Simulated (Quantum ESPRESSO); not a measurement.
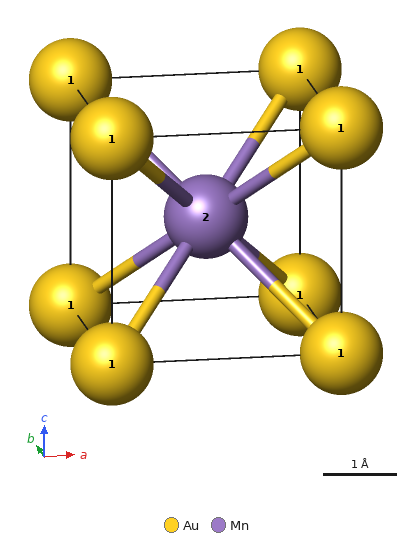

*The structure as given in the input (ball-and-stick view of the cell of the calculation, seen slightly off an axis; atoms are numbered from 1 in the order of the input). An atom can appear more than once, as a periodic image.*

Near neighbours in the periodic cell (some may lie outside the picture): Au has 8 Mn at 2.78 Å; Mn has 8 Au at 2.78 Å.

# Relaxation of cell and atoms, with input and output: MnAu (part 1 of 3)

System: MnAu (Pm-3m, 2 atoms in the cell).
Method: Kohn-Sham DFT of a periodic cell, PBEsol, GBRV 1.5 PBEsol, spin-polarised (Quantum ESPRESSO 7.5).

The structure derives from a Materials Project entry.

Output:
```
This program is part of the open-source Quantum ESPRESSO suite
     for quantum simulation of materials; please cite
         "P. Giannozzi et al., J. Phys.:Condens. Matter 21 395502 (2009);
         "P. Giannozzi et al., J. Phys.:Condens. Matter 29 465901 (2017);
         "P. Giannozzi et al., J. Chem. Phys. 152 154105 (2020);
          URL
     in publications or presentations arising from this work. More details at

     Message from routine setup:
     using ibrav=0 with symmetry is DISCOURAGED, use correct ibrav instead

     K-points division:     npool     =       2
     Subspace diagonalization in iterative solution of the eigenvalue problem:
     a serial algorithm will be used

     G-vector sticks info
     --------------------
     sticks:   dense  smooth     PW     G-vecs:    dense   smooth      PW
     Sum        1049     517    177                25677     9045    1647

     Using Slab Decomposition

     bravais-lattice index     =            0
     lattice parameter (alat)  =       6.0618  a.u.
     unit-cell volume          =     222.7416 (a.u.)^3
     number of atoms/cell      =            2
     number of atomic types    =            2
     number of electrons       =        26.00
     number of Kohn-Sham states=           23
     kinetic-energy cutoff     =      45.0000  Ry
     charge density cutoff     =     360.0000  Ry
     scf convergence threshold =      4.0E-10
     mixing beta               =       0.3000
     number of iterations used =            8  plain     mixing
     energy convergence thresh.=      1.0E-05
     force convergence thresh. =      4.0E-04
     press convergence thresh. =      3.0E-01
     Exchange-correlation= SLA  PW   PSX  PSC
                           (   1   4  10   8   0   0   0)
     nstep                     =           40

     celldm(1)=   6.061784  celldm(2)=   0.000000  celldm(3)=   0.000000
     celldm(4)=   0.000000  celldm(5)=   0.000000  celldm(6)=   0.000000

     crystal axes: (cart. coord. in units of alat)
               a(1) = (   1.000000   0.000000   0.000000 )
               a(2) = (   0.000000   1.000000   0.000000 )
               a(3) = (   0.000000   0.000000   1.000000 )

     reciprocal axes: (cart. coord. in units 2 pi/alat)
               b(1) = (  1.000000  0.000000  0.000000 )
               b(2) = (  0.000000  1.000000  0.000000 )
               b(3) = (  0.000000  0.000000  1.000000 )

     PseudoPot. # 1 for Au read from file:
     au_pbesol_v1.uspp.F.UPF
     Pseudo is Ultrasoft + core correction, Zval = 11.0
     Generated by new atomic code, or converted to UPF format
     Using radial grid of  985 points,  7 beta functions with:
                l(1) =   0
                l(2) =   0
                l(3) =   1
                l(4) =   1
                l(5) =   2
                l(6) =   2
                l(7) =   3
     Q(r) pseudized with  6 coefficients,  rinner =    1.900   1.900   1.900
                                                       1.900   1.900   1.900
                                                       1.900

     PseudoPot. # 2 for Mn read from file:
     mn_pbesol_v1.5.uspp.F.UPF
     Pseudo is Ultrasoft + core correction, Zval = 15.0
     Generated by new atomic code, or converted to UPF format
     Using radial grid of  859 points,  6 beta functions with:
                l(1) =   0
                l(2) =   0
                l(3) =   1
                l(4) =   1
                l(5) =   2
                l(6) =   2
     Q(r) pseudized with  8 coefficients,  rinner =    0.950   0.950   0.950
                                                       0.950   0.950

     atomic species   valence    mass     pseudopotential
     Au               11.00   196.96660     Au( 1.00)
     Mn               15.00    54.93800     Mn( 1.00)

     Starting magnetic structure
     atomic species   magnetization
     Au              0.000
     Mn              0.267

     48 Sym. Ops., with inversion, found

   Cartesian axes

     site n.     atom                  positions (alat units)
         1        Au     tau(   1) = (   0.0000000   0.0000000   0.0000000  )
         2        Mn     tau(   2) = (   0.5000000   0.5000000   0.5000000  )

     number of k points=    35  Fermi-Dirac smearing, width (Ry)=  0.0037
                       cart. coord. in units 2pi/alat
        k(    1) = (   0.0000000   0.0000000   0.0000000), wk =   0.0019531
        k(    2) = (   0.0000000   0.0000000   0.1250000), wk =   0.0117188
        k(    3) = (   0.0000000   0.0000000   0.2500000), wk =   0.0117188
        k(    4) = (   0.0000000   0.0000000   0.3750000), wk =   0.0117188
        k(    5) = (   0.0000000   0.0000000  -0.5000000), wk =   0.0058594
        k(    6) = (   0.0000000   0.1250000   0.1250000), wk =   0.0234375
        k(    7) = (   0.0000000   0.1250000   0.2500000), wk =   0.0468750
        k(    8) = (   0.0000000   0.1250000   0.3750000), wk =   0.0468750
        k(    9) = (   0.0000000   0.1250000  -0.5000000), wk =   0.0234375
        k(   10) = (   0.0000000   0.2500000   0.2500000), wk =   0.0234375
        k(   11) = (   0.0000000   0.2500000   0.3750000), wk =   0.0468750
        k(   12) = (   0.0000000   0.2500000  -0.5000000), wk =   0.0234375
        k(   13) = (   0.0000000   0.3750000   0.3750000), wk =   0.0234375
        k(   14) = (   0.0000000   0.3750000  -0.5000000), wk =   0.0234375
        k(   15) = (   0.0000000  -0.5000000  -0.5000000), wk =   0.0058594
        k(   16) = (   0.1250000   0.1250000   0.1250000), wk =   0.0156250
        k(   17) = (   0.1250000   0.1250000   0.2500000), wk =   0.0468750
        k(   18) = (   0.1250000   0.1250000   0.3750000), wk =   0.0468750
        k(   19) = (   0.1250000   0.1250000  -0.5000000), wk =   0.0234375
        k(   20) = (   0.1250000   0.2500000   0.2500000), wk =   0.0468750
        k(   21) = (   0.1250000   0.2500000   0.3750000), wk =   0.0937500
        k(   22) = (   0.1250000   0.2500000  -0.5000000), wk =   0.0468750
        k(   23) = (   0.1250000   0.3750000   0.3750000), wk =   0.0468750
        k(   24) = (   0.1250000   0.3750000  -0.5000000), wk =   0.0468750
        k(   25) = (   0.1250000  -0.5000000  -0.5000000), wk =   0.0117188
        k(   26) = (   0.2500000   0.2500000   0.2500000), wk =   0.0156250
        k(   27) = (   0.2500000   0.2500000   0.3750000), wk =   0.0468750
        k(   28) = (   0.2500000   0.2500000  -0.5000000), wk =   0.0234375
        k(   29) = (   0.2500000   0.3750000   0.3750000), wk =   0.0468750
        k(   30) = (   0.2500000   0.3750000  -0.5000000), wk =   0.0468750
        k(   31) = (   0.2500000  -0.5000000  -0.5000000), wk =   0.0117188
        k(   32) = (   0.3750000   0.3750000   0.3750000), wk =   0.0156250
        k(   33) = (   0.3750000   0.3750000  -0.5000000), wk =   0.0234375
        k(   34) = (   0.3750000  -0.5000000  -0.5000000), wk =   0.0117188
        k(   35) = (  -0.5000000  -0.5000000  -0.5000000), wk =   0.0019531

     Dense  grid:    25677 G-vectors     FFT dimensions: (  40,  40,  40)

     Smooth grid:     9045 G-vectors     FFT dimensions: (  25,  25,  25)

     Check: negative core charge=   -0.000009
     Generating pointlists ...
     new r_m :   0.3572 (alat units)  2.1655 (a.u.) for type    1
     new r_m :   0.3572 (alat units)  2.1655 (a.u.) for type    2

     Initial potential from superposition of free atoms

     starting charge      25.4998, renormalised to      26.0000
     Starting wfcs are   22 randomized atomic wfcs +    1 random wfcs

     Self-consistent Calculation

     iteration #  1     ecut=    45.00 Ry     beta= 0.30
     Davidson diagonalization with overlap
     ethr =  1.00E-02,  avg # of iterations =  4.6

     total energy              =    -325.72143103 Ry
     estimated scf accuracy    <       0.61685276 Ry

     total magnetization       =     3.90 Bohr mag/cell
     absolute magnetization    =     3.95 Bohr mag/cell

     iteration #  2     ecut=    45.00 Ry     beta= 0.30
     Davidson diagonalization with overlap
     ethr =  2.37E-03,  avg # of iterations =  1.8

     total energy              =    -325.80809182 Ry
     estimated scf accuracy    <       0.02354341 Ry

     total magnetization       =     4.00 Bohr mag/cell
     absolute magnetization    =     4.09 Bohr mag/cell

     iteration #  3     ecut=    45.00 Ry     beta= 0.30
     Davidson diagonalization with overlap
     ethr =  9.06E-05,  avg # of iterations =  3.3

     negative rho (up, down):  0.000E+00 7.331E-05

     total energy              =    -325.81573719 Ry
     estimated scf accuracy    <       0.00535373 Ry

     total magnetization       =     4.04 Bohr mag/cell
     absolute magnetization    =     4.14 Bohr mag/cell

     iteration #  4     ecut=    45.00 Ry     beta= 0.30
     Davidson diagonalization with overlap
     ethr =  2.06E-05,  avg # of iterations =  3.4

     negative rho (up, down):  0.000E+00 1.328E-04

     total energy              =    -325.81635034 Ry
     estimated scf accuracy    <       0.00090196 Ry

     total magnetization       =     4.06 Bohr mag/cell
     absolute magnetization    =     4.19 Bohr mag/cell

     iteration #  5     ecut=    45.00 Ry     beta= 0.30
     Davidson diagonalization with overlap
     ethr =  3.47E-06,  avg # of iterations =  4.4

     negative rho (up, down):  0.000E+00 1.729E-04

     total energy              =    -325.81656224 Ry
     estimated scf accuracy    <       0.00011568 Ry

     total magnetization       =     4.07 Bohr mag/cell
     absolute magnetization    =     4.20 Bohr mag/cell

     iteration #  6     ecut=    45.00 Ry     beta= 0.30
     Davidson diagonalization with overlap
     ethr =  4.45E-07,  avg # of iterations =  2.1

     negative rho (up, down):  0.000E+00 1.764E-04

     total energy              =    -325.81658922 Ry
     estimated scf accuracy    <       0.00007167 Ry

     total magnetization       =     4.08 Bohr mag/cell
     absolute magnetization    =     4.21 Bohr mag/cell

     iteration #  7     ecut=    45.00 Ry     beta= 0.30
     Davidson diagonalization with overlap
     ethr =  2.76E-07,  avg # of iterations =  2.2

     negative rho (up, down):  0.000E+00 1.767E-04

     total energy              =    -325.81660585 Ry
     estimated scf accuracy    <       0.00000559 Ry

     total magnetization       =     4.08 Bohr mag/cell
     absolute magnetization    =     4.22 Bohr mag/cell

     iteration #  8     ecut=    45.00 Ry     beta= 0.30
     Davidson diagonalization with overlap
     ethr =  2.15E-08,  avg # of iterations =  2.1

     negative rho (up, down):  0.000E+00 1.765E-04

     total energy              =    -325.81660689 Ry
     estimated scf accuracy    <       0.00000299 Ry

     total magnetization       =     4.09 Bohr mag/cell
     absolute magnetization    =     4.23 Bohr mag/cell

     iteration #  9     ecut=    45.00 Ry     beta= 0.30
     Davidson diagonalization with overlap
     ethr =  1.15E-08,  avg # of iterations =  1.2

     negative rho (up, down):  0.000E+00 1.765E-04

     total energy              =    -325.81660733 Ry
     estimated scf accuracy    <       0.00000004 Ry

     total magnetization       =     4.09 Bohr mag/cell
     absolute magnetization    =     4.23 Bohr mag/cell

     iteration # 10     ecut=    45.00 Ry     beta= 0.30
     Davidson diagonalization with overlap
     ethr =  1.67E-10,  avg # of iterations =  4.9

     negative rho (up, down):  0.000E+00 1.765E-04

     total energy              =    -325.81660737 Ry
     estimated scf accuracy    <       0.00000005 Ry

     total magnetization       =     4.09 Bohr mag/cell
     absolute magnetization    =     4.23 Bohr mag/cell

[... 43 further cycles ...]
     iteration #  5     ecut=    45.00 Ry     beta= 0.30
     Davidson diagonalization with overlap
     ethr =  1.38E-05,  avg # of iterations =  1.3

     negative rho (up, down):  0.000E+00 1.797E-04

     total energy              =    -325.81902982 Ry
     estimated scf accuracy    <       0.00031410 Ry

     total magnetization       =     3.93 Bohr mag/cell
     absolute magnetization    =     4.07 Bohr mag/cell

     iteration #  6     ecut=    45.00 Ry     beta= 0.30
     Davidson diagonalization with overlap
     ethr =  1.21E-06,  avg # of iterations =  6.0

     negative rho (up, down):  0.000E+00 1.795E-04

     total energy              =    -325.81911560 Ry
     estimated scf accuracy    <       0.00004689 Ry

     total magnetization       =     3.93 Bohr mag/cell
     absolute magnetization    =     4.08 Bohr mag/cell

     iteration #  7     ecut=    45.00 Ry     beta= 0.30
     Davidson diagonalization with overlap
     ethr =  1.80E-07,  avg # of iterations =  2.0

     negative rho (up, down):  0.000E+00 1.779E-04

     total energy              =    -325.81912780 Ry
     estimated scf accuracy    <       0.00000534 Ry

     total magnetization       =     3.93 Bohr mag/cell
     absolute magnetization    =     4.08 Bohr mag/cell

     iteration #  8     ecut=    45.00 Ry     beta= 0.30
     Davidson diagonalization with overlap
     ethr =  2.05E-08,  avg # of iterations =  1.7

     negative rho (up, down):  0.000E+00 1.781E-04

     total energy              =    -325.81912887 Ry
     estimated scf accuracy    <       0.00000037 Ry

     total magnetization       =     3.93 Bohr mag/cell
     absolute magnetization    =     4.08 Bohr mag/cell

     iteration #  9     ecut=    45.00 Ry     beta= 0.30
     Davidson diagonalization with overlap
     ethr =  1.41E-09,  avg # of iterations =  2.9

     negative rho (up, down):  0.000E+00 1.780E-04

     total energy              =    -325.81912903 Ry
     estimated scf accuracy    <       0.00000011 Ry

     total magnetization       =     3.93 Bohr mag/cell
     absolute magnetization    =     4.08 Bohr mag/cell

     iteration # 10     ecut=    45.00 Ry     beta= 0.30
     Davidson diagonalization with overlap
     ethr =  4.40E-10,  avg # of iterations =  1.2

     negative rho (up, down):  0.000E+00 1.782E-04

     total energy              =    -325.81912903 Ry
     estimated scf accuracy    <       0.00000008 Ry

     total magnetization       =     3.93 Bohr mag/cell
     absolute magnetization    =     4.08 Bohr mag/cell

     iteration # 11     ecut=    45.00 Ry     beta= 0.30
     Davidson diagonalization with overlap
     ethr =  3.09E-10,  avg # of iterations =  1.1

     negative rho (up, down):  0.000E+00 1.782E-04

     total energy              =    -325.81912905 Ry
     estimated scf accuracy    <          1.8E-09 Ry

     total magnetization       =     3.93 Bohr mag/cell
     absolute magnetization    =     4.08 Bohr mag/cell

     iteration # 12     ecut=    45.00 Ry     beta= 0.30
     Davidson diagonalization with overlap
     ethr =  6.81E-12,  avg # of iterations =  3.1

     negative rho (up, down):  0.000E+00 1.781E-04

     total energy              =    -325.81912905 Ry
     estimated scf accuracy    <          4.1E-11 Ry

     total magnetization       =     3.93 Bohr mag/cell
     absolute magnetization    =     4.08 Bohr mag/cell

     iteration # 13     ecut=    45.00 Ry     beta= 0.30
     Davidson diagonalization with overlap
     ethr =  1.58E-13,  avg # of iterations =  3.5

     negative rho (up, down):  0.000E+00 1.781E-04

     total energy              =    -325.81912905 Ry
     estimated scf accuracy    <          1.1E-11 Ry

     total magnetization       =     3.93 Bohr mag/cell
     absolute magnetization    =     4.08 Bohr mag/cell

     iteration # 14     ecut=    45.00 Ry     beta= 0.30
     Davidson diagonalization with overlap
     ethr =  1.00E-13,  avg # of iterations =  1.3

     negative rho (up, down):  0.000E+00 1.781E-04

     Magnetic moment per site  (integrated on atomic sphere of radius R)
     atom   1 (R=0.354)  charge=  9.0664  magn=  0.0808
     atom   2 (R=0.354)  charge= 13.6166  magn=  3.7718

     End of self-consistent calculation

 ------ SPIN UP ------------

          k = 0.0000 0.0000 0.0000 (  1045 PWs)   bands (ev):

   -65.4092 -34.2549 -34.2549 -34.2549   6.0079   9.0718   9.0718  11.2129
    11.2129  11.2129  13.4026  13.4026  14.3616  14.3616  14.3616  22.0520
    22.0520  22.0520  28.0730  29.5122  29.5122  33.5727  33.5727

          k = 0.0000 0.0000 0.1273 (  1065 PWs)   bands (ev):

   -65.4089 -34.2597 -34.2547 -34.2547   6.2900   9.1735   9.2303  11.1696
    11.1696  11.2840  13.2723  13.4521  14.1179  14.1179  14.2715  20.4836
    22.6625  22.6625  28.5678  29.2951  30.8692  33.3359  33.7554

          k = 0.0000 0.0000 0.2547 (  1077 PWs)   bands (ev):

   -65.4081 -34.2710 -34.2541 -34.2541   7.0741   9.4505   9.6494  11.0657
    11.0657  11.4758  12.9248  13.5656  13.6176  13.6176  14.0338  17.8343
    24.2422  24.2422  28.5493  28.8024  32.9791  33.4851  33.4851

          k = 0.0000 0.0000 0.3820 (  1072 PWs)   bands (ev):

   -65.4073 -34.2824 -34.2535 -34.2535   8.0951   9.7978  10.1769  10.9622
    10.9622  11.7107  12.5053  13.2021  13.2021  13.6315  13.7532  15.5383
    26.3715  26.3715  28.3586  28.6427  31.0744  31.5975  31.5975

          k = 0.0000 0.0000-0.5093 (  1108 PWs)   bands (ev):

   -65.4070 -34.2872 -34.2534 -34.2534   8.6402   9.9782  10.5065  10.9194
    10.9194  11.8290  12.2944  13.0480  13.0480  13.5290  13.6158  14.5853
    28.1886  28.2232  28.2232  29.2012  29.5554  29.6995  29.6995

          k = 0.0000 0.1273 0.1273 (  1073 PWs)   bands (ev):

   -65.4086 -34.2597 -34.2590 -34.2544   6.5647   9.2888   9.3675  11.0551
    11.1032  11.3910  13.2689  13.4162  13.7709  13.8815  14.3952  20.9951
    21.0546  23.1946  28.8638  30.6571  30.8982  32.8006  33.4891

          k = 0.0000 0.1273 0.2547 (  1083 PWs)   bands (ev):

   -65.4078 -34.2706 -34.2587 -34.2538   7.3191   9.5381   9.7759  10.9167
    10.9656  11.4793  13.0332  13.4049  13.4204  13.5374  14.2966  18.2948
    22.3638  24.6270  28.4669  30.4246  31.3052  32.8465  33.7944

          k = 0.0000 0.1273 0.3820 (  1078 PWs)   bands (ev):

   -65.4070 -34.2818 -34.2579 -34.2532   8.2829   9.8224  10.0990  10.8213
    11.0793  11.4543  12.7122  13.0987  13.3376  13.6747  14.0160  15.8570
    24.0338  26.6392  27.5890  29.3761  30.6153  31.6799  32.4198

          k = 0.0000 0.1273-0.5093 (  1084 PWs)   bands (ev):

   -65.4067 -34.2865 -34.2577 -34.2529   8.8123   9.9210  10.0836  10.7888
    11.4127  11.4743  12.5740  12.9519  13.4581  13.7723  13.7865  14.6382
    25.4465  26.3271  28.5253  28.8515  29.6636  30.6805  32.3709

          k = 0.0000 0.2547 0.2547 (  1073 PWs)   bands (ev):

   -65.4071 -34.2702 -34.2689 -34.2530   7.9433   9.6082  10.2364  10.6906
    10.8671  11.2720  13.1574  13.1992  13.4192  13.4717  14.4816  18.7746
    20.1389  25.7279  27.2642  29.6452  31.3114  33.7702  33.9548

          k = 0.0000 0.2547 0.3820 (  1076 PWs)   bands (ev):

   -65.4063 -34.2805 -34.2685 -34.2522   8.6223   9.4797  10.5507  10.6072
    10.9535  11.4760  13.0068  13.1612  13.6593  13.7236  14.3989  16.5061
    21.1918  25.2771  27.3975  29.0330  30.3986  31.7293  34.6990

          k = 0.0000 0.2547-0.5093 (  1090 PWs)   bands (ev):

   -65.4060 -34.2850 -34.2682 -34.2519   9.0188   9.2526  10.5203  10.6953
    10.7998  12.3010  12.8719  13.0784  14.0536  14.1546  14.2062  14.7689
    22.3423  23.8526  28.7901  29.3593  29.5500  30.0869  35.1292

          k = 0.0000 0.3820 0.3820 (  1069 PWs)   bands (ev):

   -65.4056 -34.2794 -34.2788 -34.2512   8.7792   9.1413  10.3471  10.5397
    11.5796  12.1141  13.3456  13.3882  13.5918  14.1570  14.5738  16.3653
    19.5941  23.0896  28.4979  28.8879  29.4434  31.2122  35.7962

          k = 0.0000 0.3820-0.5093 (  1070 PWs)   bands (ev):

   -65.4054 -34.2835 -34.2785 -34.2508   8.7977   9.0234  10.2950  10.3647
    11.8834  12.8635  13.2803  13.4258  14.4682  14.4842  14.5570  14.8170
    19.7301  21.9669  28.7431  29.1290  29.3965  30.4473  35.8011

          k = 0.0000-0.5093-0.5093 (  1056 PWs)   bands (ev):
```

Run time: the PBEsol cell relaxation behind this (2 atoms in its input) took 99 s on 2 MPI ranks of Arm Neoverse V1. The command was `OMP_NUM_THREADS=1 mpirun -n 2 pw.x -nk 2 -in pw.in > pw.out`. The host was shared with other jobs.
